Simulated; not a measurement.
# Energies of collinear orders in GdIn

GdIn (space group P4/mmm, No. 123), a = 3.830 Å and c = 3.640 Å. Several collinear patterns were run to self-consistency, and a Heisenberg model was made from the exchange couplings of one of them. Level: PBEsol+U, with U = 6 eV on Gd f.

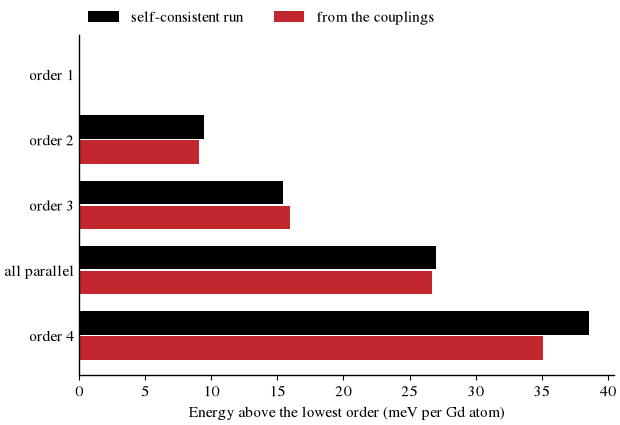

The table tells how many Gd neighbours at a given distance are antiparallel, for the strongest couplings that tell these orders apart (J in meV). Turning one neighbour from parallel to antiparallel adds 2J to the energy per atom. Other couplings, not listed, change the energies by up to 4.00 meV.

| order | of 2 at 3.64 Å (J = 3.98) | of 4 at 3.83 Å (J = 1.55) | of 8 at 5.28 Å (J = −1.17) | of 4 at 5.42 Å (J = −0.95) | of 8 at 6.53 Å (J = −0.84) | self-consistent (meV) | from couplings (meV) |
| --- | --- | --- | --- | --- | --- | --- | --- |
| order 1 | 0 | 2 | 4 | 4 | 8 | 0.00 | 0.00 |
| order 2 | 2 | 0 | 8 | 0 | 8 | 9.46 | 9.11 |
| order 3 | 0 | 4 | 8 | 0 | 0 | 15.4 | 15.9 |
| all parallel | 0 | 0 | 0 | 0 | 0 | 27.0 | 26.7 |
| order 4 | 2 | 4 | 0 | 0 | 8 | 38.6 | 35.1 |

Of the five collinear orders, order 1 is lowest, 9.46 meV under order 2. Order 4 costs the most, 38.6 meV. Other patterns weren't tried. The couplings were taken from small rotations of the moments in the lowest state alone, yet they place the other orders to within 3.48 meV. Whether the real crystal orders in this way isn't compared here.

Values given without a source come from calculations.

Run times and hardware (PBEsol+U, spin-polarised, GdIn, cutoff 420 eV), all on 4 threads of Arm Neoverse V1, shared host:

| run | atoms | k-mesh | wall time |
| --- | --- | --- | --- |
| SCF | 2 | 10×10×12 | 16 s |
| SCF | 4 | 11×11×11 | 15 s |
| SCF | 4 | 5×10×12 | 12 s |
| SCF | 4 | 10×5×12 | 18 s |
| SCF | 4 | 10×10×6 | 11 s |
| SCF, exchange couplings and bands, from a saved state | 4 | 10×5×12 | 27 min |

Each time is that of one step. Some steps read the files of earlier runs, which need not all be listed here.
